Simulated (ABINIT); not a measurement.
# Ba2TaBiO6 (R-3): G0W0 in ABINIT against the k mesh, part 2 of 2

How does the gap of Ba2TaBiO6 (R-3) converge in the k mesh?

ABINIT 10.8.3; LDA and many-body steps on it, plane waves. Known limits of the many-body steps: not at the basis limit; exchange with frozen shells missing; no spin-orbit coupling; coarse k mesh.

So far. Step 4 (Empty states on the mesh, 4×4×4 mesh, 164 bands): On this mesh the gap is 2.566 eV. Step 5 (Screening, 1×1×1 mesh, 150 bands, screening to 130.6 eV): Local fields lower ε∞ by 10 %. On a Γ-centred mesh this coarse the value itself is usually too large, while a short band sum pulls it down.

### 8. 2×2×2

The self-energy is evaluated for the states that the input lists, and the levels follow from it, in one-shot runs by the linearised quasiparticle equation.

This step: G0W0 on LDA, plane waves, norm-conserving pseudopotentials.

run.abi reads:

```
acell 3*1.0 Angstrom
rprim 
  3.075626834241 1.775713980676 4.956223105800
  -3.075626834241 1.775713980676 4.956223105800
  0.000000000000 -3.551427961352 4.956223105800
ntypat 4
znucl 56 73 83 8
natom 10
typat 1 1 2 3 4 4 4 4 4 4
xred 
  0.748816000000 0.748816000000 0.748816000000
  0.251184000000 0.251184000000 0.251184000000
  0.500000000000 0.500000000000 0.500000000000
  0.000000000000 0.000000000000 0.000000000000
  0.725510000000 0.218856000000 0.322035000000
  0.218856000000 0.322035000000 0.725510000000
  0.322035000000 0.725510000000 0.218856000000
  0.274490000000 0.781144000000 0.677965000000
  0.677965000000 0.274490000000 0.781144000000
  0.781144000000 0.677965000000 0.274490000000
pp_dirpath "pseudos"
pseudos "Ba.upf, Ta.upf, Bi.upf, O.upf"
ecut 36
ngkpt 2 2 2
nshiftk 1
shiftk 0 0 0
kptopt 1
chksymbreak 0
istwfk *1
occopt 1
irdwfk 1
optdriver 4
nband 150
gwcalctyp 0
ecutsigx 36
symsigma 1
nkptgw 3
kptgw 
  0.5000000000 0.5000000000 0.5000000000
  0.5000000000 0.0000000000 0.0000000000
  0.0000000000 0.0000000000 0.0000000000
bdgw 
  41 45
  41 44
  40 44
ecuteps 4.8
irdscr 1
ppmodel 1
indata_prefix "in"
outdata_prefix "out"
tmpdata_prefix "tmp"
```

Launch:

```
$ OMP_NUM_THREADS=1 mpirun -n 8 abinit run.abi > log
```

Numbers of over 12 decimals in the logs are rounded to 6 here.

The program printed:

```text
.Version 10.8.3 of ABINIT. v10.8.2 released Aug 2026.

 Symmetries : space group R-3 (#148); Bravais hR (rhombohedral)
[... echo of the input left out ...]
== DATASET  1 ==================================================================
-   mpi_nproc: 8, omp_nthreads: 1 (-1 if OMP is not activated)

--- !DatasetInfo
iteration_state: {dtset: 1, }
dimensions: {natom: 10, nkpt: 4, mband: 150, nsppol: 1, nspinor: 1, nspden: 1, mpw: 11312, }
cutoff_energies: {ecut:  36.0, pawecutdg:  -1.0, }
electrons: {nelect:   8.40000000E+01, charge:   0.00000000E+00, occopt:   1.00000000E+00, tsmear:   1.00000000E-02, }

 SIGMA: Calculation of the GW corrections

 Based on a program developped by R.W. Godby, V. Olevano, G. Onida, and L. Reining.
 Incorporated in ABINIT by V. Olevano, G.-M. Rignanese, and M. Torrent.
.Using double precision arithmetic ; gwpc =  8

[... cell and pseudopotentials left out ...]
--------------------------------------------------------------------------------

 ==== K-mesh for the wavefunctions ====
 Number of points in the irreducible wedge :     4
[... list of points left out ...]
 Together with  6 symmetry operations and time-reversal symmetry
 yields     8 points in the full Brillouin Zone.

 ==== Q-mesh for screening function ====
 Number of points in the irreducible wedge :     4
[... list of points left out ...]
 Together with  6 symmetry operations and time-reversal symmetry
 yields     8 points in the full Brillouin Zone.

 vcoul_init : cutoff-mode = AUXILIARY_FUNCTION
 q-points for optical limit:   1
     1)      0.000010    0.000020    0.000030
 setmesh: FFT mesh size selected  =    64x   64x   64
          total number of points  =       262144

 Number of electrons calculated from density =   84.0000; Expected =   84.0000
[...]
number of plane-waves for wavefunctions         11299
 number of bands                                   150
 number of q-points in IBZ                           4
 number of frequencies                               2
 number of real frequencies                          1
 number of imag frequencies                          1

 matrix elements of self-energy operator (all in [eV])

 Perturbative Calculation

--- !SelfEnergy_ee
iteration_state: {dtset: 1, }
kpoint     : [   0.500,    0.500,    0.500, ]
spin       : 1
KS_gap     :    2.705
QP_gap     :    3.814
Delta_QP_KS:    1.110
data: !SigmaeeData |
     Band     E0 <VxcDFT>   SigX SigC(E0)      Z dSigC/dE  Sig(E)    E-E0       E
       41   4.319 -18.520 -23.380   5.101   0.764  -0.308 -18.336   0.184   4.503
       42   5.829 -19.904 -23.138   3.723   0.786  -0.273 -19.520   0.384   6.213
       43   8.534 -14.126  -9.278  -3.038   0.825  -0.212 -12.633   1.494  10.028
[...]
--- !SelfEnergy_ee
iteration_state: {dtset: 1, }
kpoint     : [   0.500,    0.000,    0.000, ]
spin       : 1
KS_gap     :    2.594
QP_gap     :    3.718
Delta_QP_KS:    1.124
data: !SigmaeeData |
     Band     E0 <VxcDFT>   SigX SigC(E0)      Z dSigC/dE  Sig(E)    E-E0       E
[...]
--- !SelfEnergy_ee
iteration_state: {dtset: 1, }
kpoint     : [   0.000,    0.000,    0.000, ]
spin       : 1
KS_gap     :    3.957
QP_gap     :    4.869
Delta_QP_KS:    0.912
data: !SigmaeeData |
     Band     E0 <VxcDFT>   SigX SigC(E0)      Z dSigC/dE  Sig(E)    E-E0       E
[...]
43   9.016 -13.028  -8.888  -2.664   0.830  -0.205 -11.803   1.225  10.241
       44   9.195 -15.313  -9.486  -3.484   0.815  -0.227 -13.404   1.909  11.105

== END DATASET(S) ==============================================================
================================================================================

 -outvars: echo values of variables after computation  --------
           etotal      0.0000000000E+00
            nband         150
             nkpt           4
          spgroup         148
 [... the other variables as echoed above ...]

 Calculation completed.
```

Elapsed: 23 s, on 8 MPI ranks of AMD EPYC 9B14 (Zen 4), shared host; peak memory 2.6 GiB; 3 min of CPU time.

Numbers from this step:

```yaml
g0w0_gap_on_the_points_computed: 3.683 eV
starting_gap_on_the_mesh: 2.566 eV
k_of_the_valence_top: 0.5, 0.5, 0.5
k_of_the_conduction_bottom: 0.5, 0, 0
z_at_the_valence_top: 0.786
z_at_the_conduction_bottom: 0.827
least_direct_g0w0_gap_on_the_computed_points: 3.718 eV
```

The gap on the mesh goes from 2.57 eV to 3.68 eV, a correction of +1.12 eV.

### 9. Screening, 4×4×4 mesh, 150 bands, screening to 130.6 eV

This step: RPA screening on LDA, plane waves, norm-conserving pseudopotentials.

run.abi, as its differences from that of step 8:

```diff
@@ -23,3 +23,3 @@
 ecut 36
-ngkpt 2 2 2
+ngkpt 4 4 4
 nshiftk 1
@@ -31,19 +31,8 @@
 irdwfk 1
-optdriver 4
+optdriver 3
 nband 150
-gwcalctyp 0
-ecutsigx 36
-symsigma 1
-nkptgw 3
-kptgw 
-  0.5000000000 0.5000000000 0.5000000000
-  0.5000000000 0.0000000000 0.0000000000
-  0.0000000000 0.0000000000 0.0000000000
-bdgw 
-  41 45
-  41 44
-  40 44
 ecuteps 4.8
-irdscr 1
-ppmodel 1
+inclvkb 2
+awtr 1
+symchi 1
 indata_prefix "in"
```

The program printed:

```text
.Version 10.8.3 of ABINIT. v10.8.2 released Aug 2026.

 Symmetries : space group R-3 (#148); Bravais hR (rhombohedral)
[... echo of the input left out ...]
== DATASET  1 ==================================================================
-   mpi_nproc: 8, omp_nthreads: 1 (-1 if OMP is not activated)

--- !DatasetInfo
iteration_state: {dtset: 1, }
dimensions: {natom: 10, nkpt: 14, mband: 150, nsppol: 1, nspinor: 1, nspden: 1, mpw: 11328, }
cutoff_energies: {ecut:  36.0, pawecutdg:  -1.0, }
[...]
--------------------------------------------------------------------------------
[... chi0 elements left out ...]
 For q-point:  0.000010 0.000020 0.000030
  dielectric constant =   5.4284
  dielectric constant without local fields =   5.9367

  Average fulfillment of the sum rule on Im[epsilon] for q-point    1 :     53.88  [%]
[... wings left out ...]
  q-point number  2        q = ( 0.250000, 0.000000, 0.000000) [r.l.u.]
--------------------------------------------------------------------------------
[... chi0 elements left out ...]
  Average fulfillment of the sum rule on Im[epsilon] for q-point    2 :     68.25  [%]

 [... 12 further q-points ...]
```

It took 9.6 min on 8 MPI ranks; peak memory 12 GiB.

This step gave:

```
ε∞ with local fields, on this mesh, along the program's q direction : 5.428
the same without local fields                                       : 5.937
plasma frequency                                                    : 26.70 eV
plane waves in the screening matrix                                 : 537
```

### 10. 4×4×4

This step: G0W0 on LDA, plane waves, norm-conserving pseudopotentials.

run.abi, as its differences from that of step 9:

```diff
@@ -31,8 +31,19 @@
 irdwfk 1
-optdriver 3
+optdriver 4
 nband 150
+gwcalctyp 0
+ecutsigx 36
+symsigma 1
+nkptgw 3
+kptgw 
+  0.5000000000 0.5000000000 0.5000000000
+  0.5000000000 0.0000000000 0.0000000000
+  0.0000000000 0.0000000000 0.0000000000
+bdgw 
+  41 45
+  41 44
+  40 44
 ecuteps 4.8
-inclvkb 2
-awtr 1
-symchi 1
+irdscr 1
+ppmodel 1
 indata_prefix "in"
```

The program printed:

```text
.Version 10.8.3 of ABINIT. v10.8.2 released Aug 2026.

 Symmetries : space group R-3 (#148); Bravais hR (rhombohedral)
[... echo of the input left out ...]
== DATASET  1 ==================================================================
-   mpi_nproc: 8, omp_nthreads: 1 (-1 if OMP is not activated)

--- !DatasetInfo
iteration_state: {dtset: 1, }
dimensions: {natom: 10, nkpt: 14, mband: 150, nsppol: 1, nspinor: 1, nspden: 1, mpw: 11328, }
cutoff_energies: {ecut:  36.0, pawecutdg:  -1.0, }
[...]
Band     E0 <VxcDFT>   SigX SigC(E0)      Z dSigC/dE  Sig(E)    E-E0       E
[...]
43   9.016 -13.032  -9.005  -2.727   0.827  -0.209 -11.957   1.075  10.091
       44   9.195 -15.319  -9.575  -3.586   0.812  -0.232 -13.567   1.752  10.947

== END DATASET(S) ==============================================================
================================================================================

 -outvars: echo values of variables after computation  --------
           etotal      0.0000000000E+00
            nband         150
             nkpt          14
          spgroup         148
 [... the other variables as echoed above ...]

 Calculation completed.
```

Wall time 76 s (8 MPI ranks); peak memory 6.5 GiB.

This step gave:

* G0W0 gap on the points computed: 3.749 eV
* starting gap on the mesh: 2.566 eV
* k of the valence top: 0.5, 0.5, 0.5
* k of the conduction bottom: 0.5, 0, 0
* least direct G0W0 gap on the computed points: 3.784 eV

Against the run before, the gap moves by +0.066 eV.

### 11. Side by side

Times are wall times on 8 MPI ranks of AMD EPYC 9B14 (Zen 4), shared host, good to a factor of about two. A run's time includes the screening step that it read.

| run | mesh | bands | screening cutoff (eV) | DFT gap (eV) | gap on the mesh (eV) | direct (eV) | ε∞ used | time |
| --- | --- | --- | --- | --- | --- | --- | --- | --- |
| 1×1×1 | 1×1×1 | 150 | 130.6 | 3.957 | 4.997 | 4.997 | 6.03 | 16 s |
| 2×2×2 | 2×2×2 | 150 | 130.6 | 2.566 | 3.683 | 3.718 | 6.55 | 66 s |
| 4×4×4 | 4×4×4 | 150 | 130.6 | 2.566 | 3.749 | 3.784 | 5.43 | 11 min |

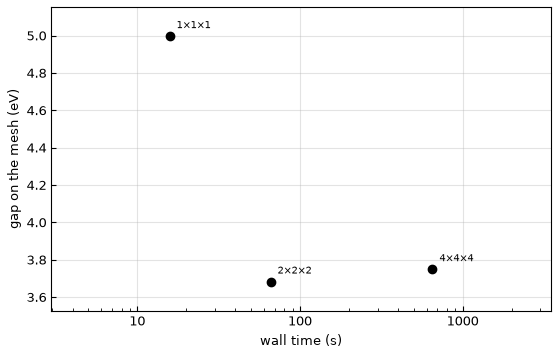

Result against wall time.

### 12. Outcome

```json
{
  "1×1×1": "4.997 eV",
  "2×2×2": "3.683 eV",
  "4×4×4": "3.749 eV",
  "known limits": "not at the basis limit; exchange with frozen shells missing; no spin-orbit coupling; coarse k mesh"
}
```

**Reading.** The setting moved: k mesh. From 1×1×1 to 4×4×4 the gap moves by −1.25 eV, for 41 times the time, not steadily: it passes through 3.68 eV. The last step still moves it by +0.066 eV. Bands and screening cutoff are coupled, so a series along one setting does not show full convergence. Bands and cutoff are finite, so the gap is not at the basis limit. The miss can reach some tenths of an eV and take either sign; the mesh is an error of its own. The 1×1×1 mesh is coarse for this cell, which bears on the long-range parts of exchange and screening. Where an edge is built on 6p states of lead, bismuth or thallium, scalar-relativistic gaps usually stand too wide, by a few tenths to over one eV. The norm-conserving file of at least one element keeps a d shell over frozen s and p shells of the same row. Exchange with those shells is missing from the self-energy, an error of 0.3 to 0.9 eV in cases checked, whose sign depends on which edge lies on those atoms. The many-body steps are scalar-relativistic: spin-orbit coupling is not in them.

[Paths, hosts, dates, memory and timing lines, banners, echoed tables and standing remarks are left out of the program output.]

[Logs are printed without paths, hosts, clocks, repeated set-up lines and the standing remarks that a program may print on its own settings, such as how far it seeks lower states.]

[Runs of the session that timed out or met a known fault of the program may be left out.]

[Hosts, paths, dates, database ids (printed as entryN), source tags and the programs' standing remarks are cut or masked in the printed files.]

[G0W0 gaps are taken among the corrected bands and points alone; a level outside them can change the order at an edge.]

[Where the unnamed code stands beside ABINIT at settings called matched, ABINIT's density can come from a denser mesh and the files from another edition; pairs whose starting gaps differed by over 0.03 eV were left out, so agreement reads better than it is.]
